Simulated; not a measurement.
# Geometry relaxation of C2H3OS (charge −1)

C2H3OS, charge −1, computed with RKS PBE0-D4/def2-TZVPD.

Figures and captions count atoms from 1; the log counts them from 0 in places.

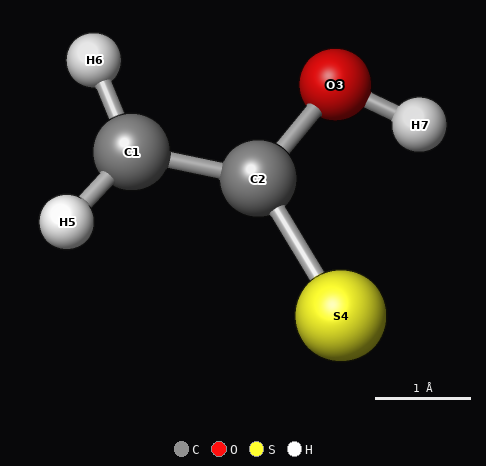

Figure 1. The input geometry (ball-and-stick view, seen at a tilt; atoms are numbered from 1 in the order of the input).

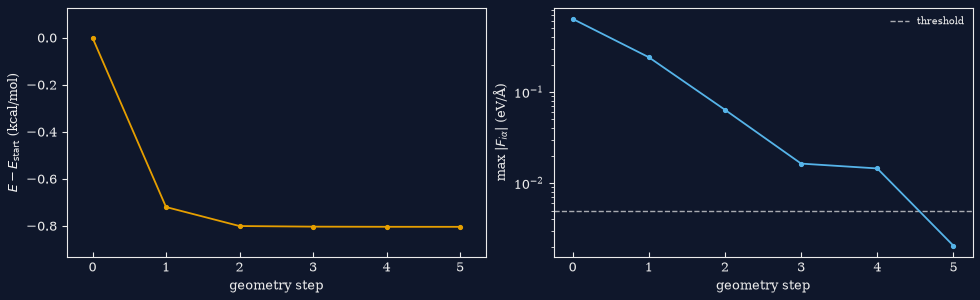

Figure 2. Progress of the relaxation, step by step (the first geometry is step 0 here and step 1 in the log).

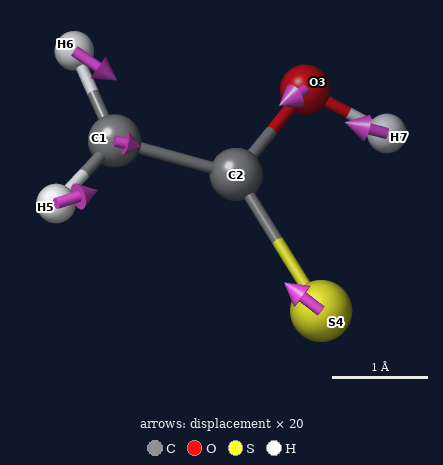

Figure 3. The starting structure with the displacements as pink arrows, magnified 20 times (ball-and-stick view, seen at a tilt). The two geometries are laid on each other by the best rigid fit. After 5 geometry steps the energy has fallen by 0.80 kcal/mol. The largest force component goes from 0.63 to 0.0021 eV/Å. The atom that moves furthest after the best rigid fit is H6 (0.028 Å). Largest moves by element: H 0.028 Å, S 0.025 Å, O 0.019 Å, C 0.015 Å. Among the contacts that change: C2–S4 1.751 → 1.729 Å, C1–C2 1.367 → 1.349 Å, C2–O3 1.400 → 1.384 Å, C1–H5 1.095 → 1.080 Å. (Atoms are counted from 1 in the order of the input.)

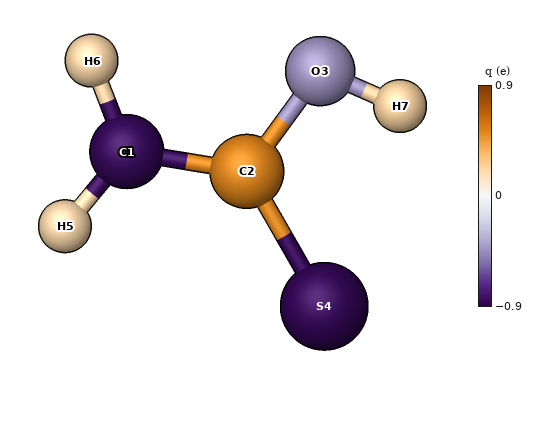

Figure 4. Mulliken charges, as the colour of each atom (ball-and-stick view, seen on its broad side; atoms are numbered from 1 in the order of the input). By element: C −0.84 to +0.52, O −0.43, S −0.85 and H +0.19 to +0.21 e.

The input that produced these results follows, with the program's output.

### The input
```yaml
crystal:
  periodic: [false, false, false]
  atoms:
    - {symbol: C, position_ang: [-0.071727, 0.640716, 0.294539]}
    - {symbol: C, position_ang: [0.368421, -0.647516, 0.172215]}
    - {symbol: O, position_ang: [1.743570, -0.866583, 0.314324]}
    - {symbol: S, position_ang: [-0.551654, -2.103295, -0.143596]}
    - {symbol: H, position_ang: [-1.137264, 0.872633, 0.192928]}
    - {symbol: H, position_ang: [0.640589, 1.455112, 0.495975]}
    - {symbol: H, position_ang: [1.808923, -1.836757, 0.188837]}
basis:
  gaussian: {orbitals: def2-TZVPD}
total_charge: -1
hamiltonian: {xc: pbe0, dispersion: d4}
relax: {f_tol: 0.005, max_steps: 200}
```

Launched with:
```bash
dft run in.yaml --threads 2 --pin off --events-out ev --progress --plain --max-ram 4352MiB
```

### What the program printed
```
Functional definition: PBE0
  name "PBE0"
  cite "Adamo & Barone, J. Chem. Phys. 110, 6158 (1999) doi:10.1063/1.478522"
  cite "Perdew, Burke & Ernzerhof, Phys. Rev. Lett. 77, 3865 (1996) doi:10.1103/PhysRevLett.77.3865"
  parent pbe
  parameter a = 0.25
  parameter kappa = 0.804
  parameter beta = 0.06672455060314922
  exchange = (1 - a)*pbe_x(kappa = kappa, mu = beta*pi^2/3) + a*exact_x
  correlation = pbe_c(beta = beta)
1000 factors; their error is unknown
mean field evaluation 1: about -14996.2820 eV, gradient 3.7e1 eV
mean field evaluation 2: about -14991.9714 eV, gradient 5.4e1 eV
mean field evaluation 4: about -14999.5514 eV, gradient 2.9e0 eV
mean field evaluation 8: about -14999.5996 eV, gradient 4.0e-1 eV
mean field evaluation 16: about -14999.5998 eV, gradient 1.6e-5 eV
mean field -14999.59980743 eV, -551.2251258291 hartree, gradient 1.6e-5 eV, S^2 0.000000; 0 other end points of the search recorded, 0 dependent functions left out
the calculation of the forces begins
reference -14999.59984751 eV, -551.2251273020 hartree; 20, 20 occupied and 167, 167 virtual orbitals, 1000 factors
relax step   1: F+E_penalty+E_count = -14999.72844809 eV  Δ(F+E_penalty+E_count) = +0.000e0 eV  max|allowed force component| = 6.349e-1 eV/Å  Δτ_max = 0.0000 Å  (30 SCF iters, accepted)
these checks for a lower state are left out or cut short: starts, cluster_reference, orbital_swaps, neighbouring_geometries, increment
1000 factors; their error is unknown
mean field -14999.63054816 eV, -551.2262555302 hartree, gradient 9.0e-6 eV, S^2 0.000000; 0 other end points of the search recorded, 0 dependent functions left out
the calculation of the forces begins
reference -14999.63058812 eV, -551.2262569985 hartree; 20, 20 occupied and 167, 167 virtual orbitals, 1000 factors
relax step   2: F+E_penalty+E_count = -14999.75965437 eV  Δ(F+E_penalty+E_count) = -3.121e-2 eV  max|allowed force component| = 2.409e-1 eV/Å  Δτ_max = 0.0207 Å  (35 SCF iters, accepted)
these checks for a lower state are left out or cut short: starts, cluster_reference, orbital_swaps, neighbouring_geometries, increment
1000 factors; their error is unknown
mean field -14999.63382724 eV, -551.2263760342 hartree, gradient 8.9e-6 eV, S^2 0.000000; 0 other end points of the search recorded, 0 dependent functions left out
the calculation of the forces begins
reference -14999.63386716 eV, -551.2263775012 hartree; 20, 20 occupied and 167, 167 virtual orbitals, 1000 factors
relax step   3: F+E_penalty+E_count = -14999.76315875 eV  Δ(F+E_penalty+E_count) = -3.504e-3 eV  max|allowed force component| = 6.388e-2 eV/Å  Δτ_max = 0.0093 Å  (35 SCF iters, accepted)
these checks for a lower state are left out or cut short: starts, cluster_reference, orbital_swaps, neighbouring_geometries, increment
1000 factors; their error is unknown
mean field evaluation 32: about -14999.6044 eV, gradient 4.3e-1 eV
mean field -14999.63392914 eV, -551.2263797788 hartree, gradient 8.9e-6 eV, S^2 0.000000; 0 other end points of the search recorded, 0 dependent functions left out
the calculation of the forces begins
reference -14999.63396907 eV, -551.2263812462 hartree; 20, 20 occupied and 167, 167 virtual orbitals, 1000 factors
relax step   4: F+E_penalty+E_count = -14999.76327124 eV  Δ(F+E_penalty+E_count) = -1.125e-4 eV  max|allowed force component| = 1.640e-2 eV/Å  Δτ_max = 0.0022 Å  (36 SCF iters, accepted)
these checks for a lower state are left out or cut short: starts, cluster_reference, orbital_swaps, neighbouring_geometries, increment
1000 factors; their error is unknown
mean field -14999.63396140 eV, -551.2263809644 hartree, gradient 8.8e-6 eV, S^2 0.000000; 0 other end points of the search recorded, 0 dependent functions left out
the calculation of the forces begins
reference -14999.63400133 eV, -551.2263824319 hartree; 20, 20 occupied and 167, 167 virtual orbitals, 1000 factors
relax step   5: F+E_penalty+E_count = -14999.76329776 eV  Δ(F+E_penalty+E_count) = -2.651e-5 eV  max|allowed force component| = 1.451e-2 eV/Å  Δτ_max = 0.0037 Å  (35 SCF iters, accepted)
these checks for a lower state are left out or cut short: starts, cluster_reference, orbital_swaps, neighbouring_geometries, increment
1000 factors; their error is unknown
mean field -14999.63396486 eV, -551.2263810915 hartree, gradient 8.8e-6 eV, S^2 0.000000; 0 other end points of the search recorded, 0 dependent functions left out
the calculation of the forces begins
reference -14999.63400480 eV, -551.2263825591 hartree; 20, 20 occupied and 167, 167 virtual orbitals, 1000 factors
relax step   6: F+E_penalty+E_count = -14999.76330507 eV  Δ(F+E_penalty+E_count) = -7.313e-6 eV  max|allowed force component| = 2.060e-3 eV/Å  Δτ_max = 0.0007 Å  (36 SCF iters, accepted)
1000 factors; their error is unknown
mean field evaluation 64: about -14999.6023 eV, gradient 9.5e-1 eV
mean field -14999.63396486 eV, -551.2263810915 hartree, gradient 8.8e-6 eV, S^2 0.000000; 1 other end points of the search recorded, 0 dependent functions left out
the calculation of the forces begins
reference -14999.63400480 eV, -551.2263825591 hartree; 20, 20 occupied and 167, 167 virtual orbitals, 1000 factors
Total energy: -14999.76334501 eV, -551.2311357242 hartree
Atom 0 at    -0.065940     0.626773     0.293274 Å, force    -0.001813     0.000031     0.000769 eV/Å
Atom 1 at     0.365669    -0.645145     0.172285 Å, force    -0.000391     0.000399    -0.002060 eV/Å
Atom 2 at     1.726186    -0.858501     0.313215 Å, force     0.000182    -0.001376     0.000549 eV/Å
Atom 3 at    -0.548329    -2.079019    -0.139941 Å, force     0.000984     0.000359     0.000852 eV/Å
Atom 4 at    -1.116325     0.856692     0.193470 Å, force     0.000671     0.000595    -0.000014 eV/Å
Atom 5 at     0.638650     1.427952     0.491921 Å, force     0.000007     0.000039    -0.000002 eV/Å
Atom 6 at     1.800948    -1.814442     0.190997 Å, force     0.000360    -0.000048    -0.000094 eV/Å
Dipole moment:     0.372977     0.218178     0.076830 e Å
```

### Trajectory as extended XYZ (Å, eV, eV/Å), 6 frames, from step=1 to step=6
```
7
Properties=species:S:1:pos:R:3:forces:R:3 step=1 energy=-14999.72845
C    -0.0717    0.6407    0.2945    0.1963  -0.4704  -0.0403
C     0.3684   -0.6475    0.1722   -0.0958   0.3114   0.0309
O     1.7436   -0.8666    0.3143   -0.5394  -0.4650  -0.1316
S    -0.5517   -2.1033   -0.1436    0.3275   0.5251   0.1133
H    -1.1373    0.8726    0.1929    0.5182  -0.1404   0.0457
H     0.6406    1.4551    0.4960   -0.3229  -0.3955  -0.0950
H     1.8089   -1.8368    0.1888   -0.0839   0.6349   0.0770
7
Properties=species:S:1:pos:R:3:forces:R:3 step=2 energy=-14999.75965
C    -0.0667    0.6309    0.2938    0.0266  -0.0883  -0.0088
C     0.3669   -0.6437    0.1725    0.0098  -0.0380  -0.0040
O     1.7333   -0.8593    0.3140   -0.2409  -0.1625  -0.0526
S    -0.5484   -2.0889   -0.1412    0.1466   0.2379   0.0512
H    -1.1212    0.8595    0.1932    0.1344  -0.0269   0.0131
H     0.6395    1.4358    0.4931   -0.0901  -0.1060  -0.0259
H     1.7975   -1.8200    0.1898    0.0136   0.1838   0.0270
7
Properties=species:S:1:pos:R:3:forces:R:3 step=3 energy=-14999.76316
C    -0.0657    0.6272    0.2934   -0.0115   0.0226   0.0016
C     0.3666   -0.6435    0.1725    0.0236  -0.0639  -0.0058
O     1.7277   -0.8587    0.3134   -0.0431   0.0020  -0.0051
S    -0.5457   -2.0801   -0.1396    0.0059   0.0274   0.0044
H    -1.1161    0.8558    0.1932   -0.0063   0.0057   0.0001
H     0.6381    1.4287    0.4920    0.0055   0.0092   0.0019
H     1.7959   -1.8151    0.1902    0.0260  -0.0030   0.0029
7
Properties=species:S:1:pos:R:3:forces:R:3 step=4 energy=-14999.76327
C    -0.0659    0.6270    0.2934   -0.0019   0.0083   0.0010
C     0.3663   -0.6444    0.1724    0.0079  -0.0164  -0.0014
O     1.7270   -0.8587    0.3133   -0.0160  -0.0019  -0.0022
S    -0.5466   -2.0792   -0.1397   -0.0037   0.0034   0.0001
H    -1.1163    0.8562    0.1934   -0.0028   0.0025  -0.0001
H     0.6382    1.4285    0.4920    0.0020   0.0032   0.0007
H     1.7981   -1.8150    0.1905    0.0146   0.0009   0.0019
7
Properties=species:S:1:pos:R:3:forces:R:3 step=5 energy=-14999.76330
C    -0.0659    0.6270    0.2935   -0.0023  -0.0044  -0.0023
C     0.3654   -0.6450    0.1722    0.0040  -0.0145  -0.0002
O     1.7259   -0.8587    0.3132    0.0039   0.0123   0.0020
S    -0.5486   -2.0792   -0.1398    0.0017   0.0064   0.0006
H    -1.1162    0.8567    0.1932   -0.0025   0.0031   0.0007
H     0.6387    1.4280    0.4920    0.0018   0.0025   0.0007
H     1.8017   -1.8144    0.1910   -0.0065  -0.0054  -0.0015
7
Properties=species:S:1:pos:R:3:forces:R:3 step=6 energy=-14999.76331
C    -0.0659    0.6268    0.2933   -0.0018   0.0000   0.0008
C     0.3657   -0.6451    0.1723   -0.0004   0.0004  -0.0021
O     1.7262   -0.8585    0.3132    0.0002  -0.0014   0.0005
S    -0.5483   -2.0790   -0.1399    0.0010   0.0004   0.0009
H    -1.1163    0.8567    0.1935    0.0007   0.0006   0.0000
H     0.6387    1.4280    0.4919    0.0000   0.0000   0.0000
H     1.8009   -1.8144    0.1910    0.0004   0.0000  -0.0001
```

### Results in brief

- outcome: converged
- total energy: −14999.7633 eV
- mean-field energy: −14999.6340 eV
- dispersion energy: −0.1293 eV
- SCF solution under orbital rotations: stable
- largest force (length of the vector) at the end: 0.002 eV/Å
- hardware: 2 threads of Intel Xeon @ 2.50GHz, 11 GiB of memory available, shared host
- wall time: 36 s (CPU time 69 s)
- peak memory: 0.43 GiB
